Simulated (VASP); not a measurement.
# Zone-centre vibrations of SnSe₂

SnSe₂ (space group P3̄m1, No. 164); a = 3.820 Å and c = 6.151 Å. Zone-centre modes computed with PBEsol in VASP (10 × 10 × 6 k-points), at the computed lattice constants. Each line is drawn with a width of 6 cm⁻¹, chosen for the plot; the lines are those of transverse modes, and the longitudinal ones of polar modes lie higher.

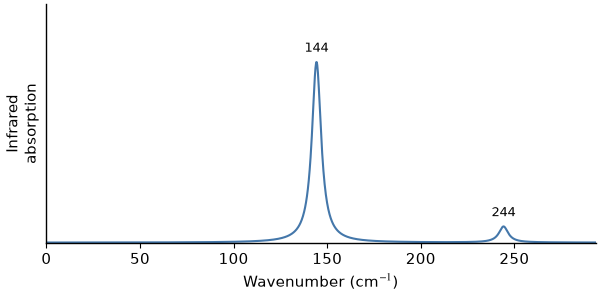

Of the 9 modes at the zone centre three are acoustic. The other 6 lie at four frequencies. The strongest infrared line is the one at 144.3 cm⁻¹.

| frequency (cm⁻¹) | modes | infrared (strongest = 100) |
| --- | --- | --- |
| 118.7 | 2 | 0 |
| 144.3 | 2 | 100 |
| 179.9 | 1 | 0 |
| 244.2 | 1 | 8.9 |

Its layers are held together partly by dispersion forces, which PBEsol leaves out, so spacings and soft modes between them are uncertain.

The run (VASP, DFPT phonons and dielectric response, PBEsol, SnSe2, 3 atoms, k-mesh 10×10×6, cutoff 450 eV) took 11 min on 4 MPI ranks of Intel Xeon Platinum 8375C at 2.90GHz (Ice Lake), shared host.
